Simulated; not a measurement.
# Y_Ga (0) in a 72-atom cell of GaN (P6_3mc), part 2 of 2

Aim: the structure, spin and electronic states of Y_Ga in GaN (P6_3mc) with charge 0. The model is a cell of 72 host atoms with 1 Ga taken out and 1 Y put in.

Plane-wave PAW DFT, r2SCAN; relaxation and single points of a defect supercell.

So far: The structure; Relaxation, r2SCAN.

**3. Single point on the relaxed structure**

Level of this step: plane-wave PAW DFT, r2SCAN; single point of a neutral defect supercell on the structure relaxed with r2SCAN; PAW set soft_1.

Defect states can disperse in a cell of this size, so the energy is taken again at a 2×2×2 shifted mesh, on the relaxed structure. This run also reports how far each state near the gap is spread.

The sampling is now a 2×2×2 shifted mesh.

File q0.point/input.yaml:

```yaml
crystal:
  checkpoint: "../q0.relax.run"
  host: checkpoint
basis:
  ecutwfc: 500
  xc_grid: 2
hamiltonian:
  xc: r2scan
  pseudopotentials: { kind: paw, paw: { folder: soft_1 } }
kpoints:
  mp_grid: { grid: [2, 2, 2], shift: [0.5, 0.5, 0.5] }
scf:
  occupations: { method: fermi_dirac, width: 0.01 }
  max_iter: 100
output:
  forces: true
  eigenvalues: true
  charged_corrections:
    epsilon: [5.83, 5.83, 6.02]
    static_epsilon: [10.1, 10.1, 11.19]
    defect_position: [0.444444, 0.555556, 0.499553]
  eigenstates: { localisation: true }
  populations: true
  band_densities: [{ bands: [v1, v1] }, { bands: [c1, c1] }]
  write_density: true
  write_potential: true
  volumetric_format: npy
  elf: true
checkpoint:
  read: "../q0.relax.run"
  write: "../q0.point.run"
  compress: false
  write_wavefunctions: false
  write_every: 100000
```

Command:

```bash
$ dft run input.yaml --threads 8 --pin off --max-ram 15073MiB --backend cpu --events-out ev --progress --plain --runs-dir out
```

Numbers of over 12 decimals in the logs are rounded to 6 here.

The log of the run:

```text
[...]
crystal.checkpoint: the structure is that of <dir>, a `relax` run, at its step 5: its result, under r2scan at a charge of 0 e; 72 atoms read, 0 with a starting moment; crystal.structure_sha256 for this input is
[...]
Crystal: 72 atoms, lattice volume = 818.845 Å³
Basis set: ecut = 500 eV, 20899 PW (Γ), exchange–correlation on 144×144×160 points (8 copies of the dense FFT grid, shifted against one another)
Bands: 395, of which v1, the nominal top of the filled ones, is band 323 counted from 1 (322 counted from 0)
Symmetry: 1 space group operations
[...]
k-points: 4 of 8 (time reversal used)
[...]
Stability of the state it starts from, as read at its close in the unpolarized treatment: not read negative (Ritz values of 1 − χ₀K, real part plus size of imaginary part, from 1.1 to 1.4, by its mixing steps under no symmetry)
[...]
SCF iter   7: F=-150420.328455 eV  HF=-150420.328455 eV  |F-HF|=2.88e-9  |Δ(HF+E_count)|=   2.79e-8  Δρ=3.38e-6  dr2=6.74e-8  dr2_τ=8.16e-9  ethr=1.55e-11  ⟨swp⟩=6.0  Hψ=9594  notcnv=0
SCF 1 converged in 7 iterations: F = -150420.328455 eV  dr2 = 6.74e-8
[...]
SCF converged after 7 iterations
Free energy (F): -150420.328455 eV
[...]
Internal energy: -150420.328455 eV  (E = F + TS)
E sigma→0 (E₀):  -150420.328455 eV
Fermi energy:    11.213066 eV
[...]
--- Forces (eV/Å), atoms counted from 1 ---
  atom   1  Ga    -0.01284488     0.00261077     0.00963654
  atom   2  Ga     0.02157588     0.03823530     0.00338110
  [... 7 atoms left out ...]
  atom  10  Ga    -0.01662552    -0.00095611     0.01834063
  atom  11  N      0.06973383    -0.07534878     0.04636745
  [... 22 atoms left out ...]
  atom  34  Y     -0.13863367     0.07309964    -0.10435978
  atom  35  N      0.06380820    -0.03039237    -0.01638138
  atom  36  N     -0.01447010     0.01007519     0.01762952
  [... 3 atoms left out ...]
  atom  40  N     -0.01133168     0.00645958     0.04264432
  [... 1 atom left out ...]
  atom  42  Ga    -0.00783569     0.01544631     0.02392064
  atom  43  N      0.10408642    -0.03765619     0.05071593
  [... 22 atoms left out ...]
  atom  66  Ga    -0.02536733    -0.04098615    -0.00200203
  [... 6 atoms left out ...]
  max |Σ_I F_I| component: 9.64e-3 eV/Å
--- Band table (eV) ---
[...]
[... further k-points left out ...]
--- Löwdin populations: 72 sites ---
  site symbol       q [e]
     0     Ga     12.1481
     1     Ga     12.1651
  [... 7 atoms left out ...]
     9     Ga     12.1641
    10      N      5.8155
  [... 22 atoms left out ...]
    33      Y      9.9768
    34      N      5.8146
    35      N      5.8196
  [... 3 atoms left out ...]
    39      N      5.8212
  [... 1 atom left out ...]
    41     Ga     12.1642
    42      N      5.8157
  [... 22 atoms left out ...]
    65     Ga     12.1653
  [... 6 atoms left out ...]
  spilling = 0.001766 (of n_electrons = 646.000000)
--- Band densities, each state counted as filled ---
  window                                       electrons  max residual (eV)  cut levels
  bands: [v1, v1]                               2.000000             2.6e-9           0
  bands: [c1, c1]                               2.000000             3.0e-5           0
```

Elapsed: 87 s, on 8 threads of Arm Neoverse V2, shared host; peak memory 7.4 GiB; 11 min of CPU time.

Reading the cycles: dr2 is the Hartree energy of the density residual (eV), the measure of convergence; HF is the Harris–Foulkes estimate of the energy, which meets the free energy F at convergence.

Under r2SCAN at a 2×2×2 shifted mesh the largest force component on this structure is 0.14 eV/Å, so it isn't at rest in these settings.

From eigenstates.tsv, first k-point; energies on the run's zero. The participation number counts the atoms that a state is spread over, of 72; bands count from 0.

| spin | band | energy (eV) | occupation | participation | largest share on | share |
| --- | --- | --- | --- | --- | --- | --- |
| both | 317 | 9.014 | 2.00 | 35.6 | N11 | 0.09 |
| both | 318 | 9.081 | 2.00 | 38.0 | N43 | 0.07 |
| both | 319 | 9.170 | 2.00 | 30.8 | N11 | 0.09 |
| both | 320 | 9.259 | 2.00 | 38.0 | N35 | 0.07 |
| both | 321 | 9.334 | 2.00 | 39.4 | N43 | 0.05 |
| both | 322 | 9.408 | 2.00 | 20.0 | N35 | 0.13 |
| both | 323 | 13.527 | 0.00 | 68.5 | N19 | 0.02 |
| both | 324 | 14.223 | 0.00 | 54.5 | Y34 | 0.05 |
| both | 325 | 14.322 | 0.00 | 60.1 | N36 | 0.03 |
| both | 326 | 14.460 | 0.00 | 58.0 | Y34 | 0.06 |
| both | 327 | 14.557 | 0.00 | 55.9 | Y34 | 0.06 |

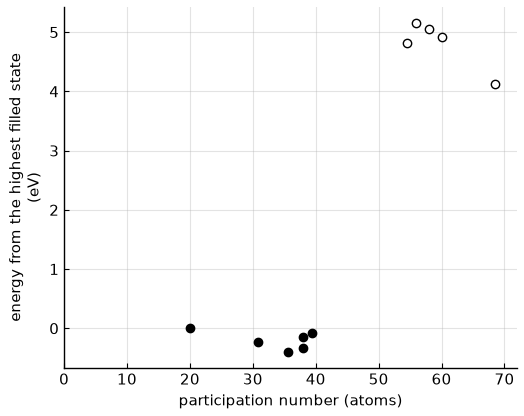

States next to the filling edge at the first k-point: energy against spread. Filled marks are occupied, open marks empty.

Under r2SCAN at the first k-point of a 2×2×2 shifted mesh, the highest filled state is spread over 20 of 72 atoms, and the lowest empty one, 4.12 eV above it, is spread over 69 of 72 atoms.

Löwdin populations of the atoms near the centre, and their excess over far atoms of the same element, which can also hold differences between inequivalent host sites (the log counts sites from 0):

```csv
atom,distance from the centre (Å),electrons,excess
Y34,0.02,9.977,-
N11,2.17,5.816,-0.006
N43,2.17,5.816,-0.006
N40,2.17,5.821,0.000
N35,2.18,5.815,-0.007
N36,3.18,5.820,-0.002
Ga42,3.22,12.164,0.018
Ga10,3.22,12.164,0.018
```

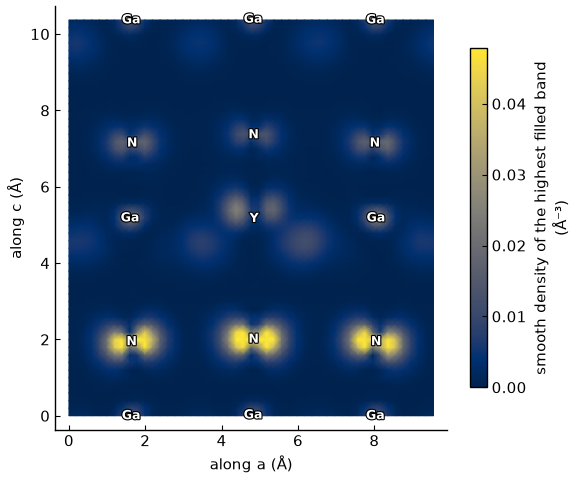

Smooth density of the highest filled band in the ac plane at fractional y = 0.556, through the centre, with atoms of Ga and N and Y within 0.45 Å of it.

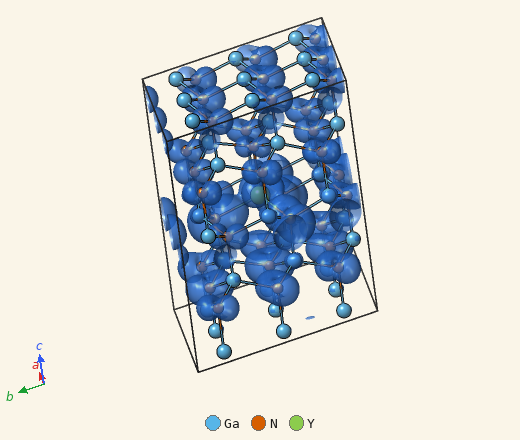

Surface of smooth density of the highest filled band = 0.0055 Å⁻³, which holds about 70 % of the integral of its size.

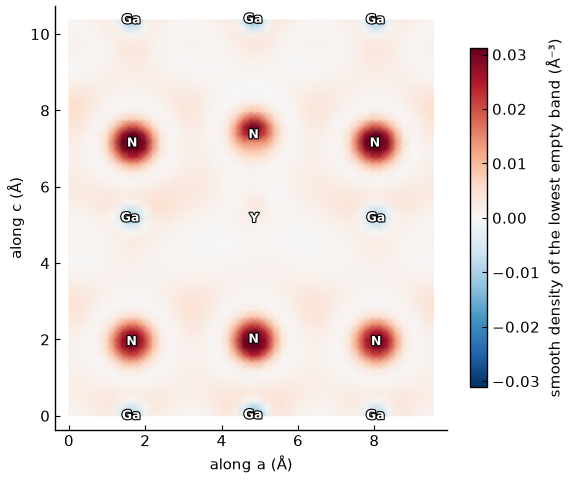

Smooth density of the lowest empty band in the ac plane at fractional y = 0.556, through the centre, with atoms of Ga and N and Y within 0.45 Å of it.

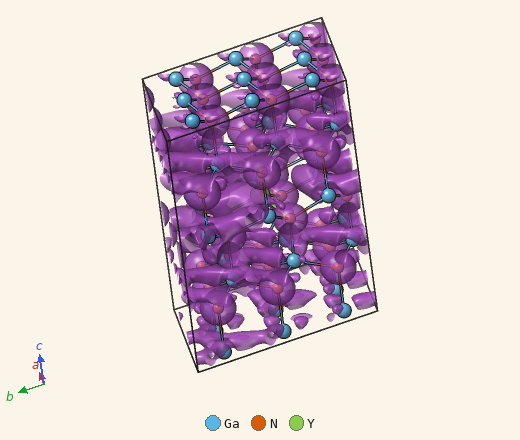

Surfaces of smooth density of the lowest empty band = ±0.0033 Å⁻³, which hold about 50 % of the integral of its size. The two colours are the two signs.

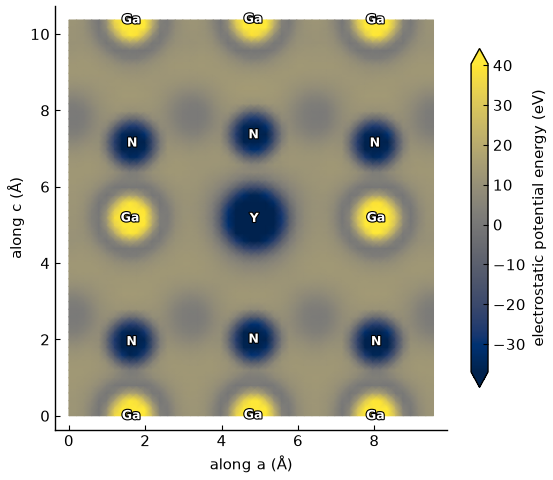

Electrostatic potential energy in the ac plane at fractional y = 0.556, through the centre, with atoms of Ga and N and Y within 0.45 Å of it. With pseudopotentials it is smooth inside the atoms' cores, unlike the true potential.

From the caveats of place-levels on the r2SCAN run of this state at a 2×2×2 shifted mesh, each cut to its opening words:

- charge 0: its displacements don't fall off away from the defect: farther atoms stand 0.014 Å off the host's places

**4. Outcome**

```
charge                                                                 : 0
total moment                                                           : none, the run has no spin polarisation
energy gained in the first finished relaxation of this state as set up : 4.49 eV, from the randomly displaced start
largest displacement from the ideal sites                              : 0.23 Å
neighbours of Y34                                                      : N 2.16, N 2.17, N 2.17, N 2.19, N 3.16, Ga 3.21, Ga 3.21, Ga 3.22, Ga 3.22, Ga 3.23, Ga 3.23, Ga 3.23, Ga 3.23, Ga 3.23 Å
move of Y34 off its site                                               : 0.02 Å
highest filled state at the first k-point                              : spread over 20 of 72 atoms
lowest empty state at the first k-point                                : 4.12 eV above it, spread over 69 of 72 atoms
```

**Reading.** At charge 0 the cell relaxes by 4.49 eV from its start (a figure that depends in part on that start) in its first finished relaxation; after the last one (r2SCAN) atoms stand up to 0.23 Å from the ideal sites; at the first k-point the highest filled state is spread over 20 of 72 atoms and the lowest empty one lies 4.12 eV above it. place-levels (r2SCAN) holds charge 0 at 0 μB, and puts (+1/0) at -0.05 eV (with band filling) and (0/−1) at 2.37 eV (with band filling) above the valence top, with a gap of 2.35 eV. The energy fell by 4.488 eV from the randomly displaced start; against the sites as typed, N35 ends farthest off, by 0.23 Å, once the mean shift is taken out. What this leaves open: r2SCAN makes the gap too small and tends to spread out bound carriers; force components of up to 0.14 eV/Å remain in a run at the final settings.

[Logs are printed without paths, hosts, clocks, repeated set-up lines and the standing remarks that a program may print on its own settings, such as how far it seeks lower states.]

[Hosts, paths, dates, database ids (printed as entryN), source tags and the programs' standing remarks are cut or masked in the printed files.]

[A defect's name tells the site on which it was built; relaxed atoms can leave that site.]

[For some hosts the program warned that the k-mesh of the response run may be too coarse for force constants and the static dielectric constant; such warnings are not shown here.]
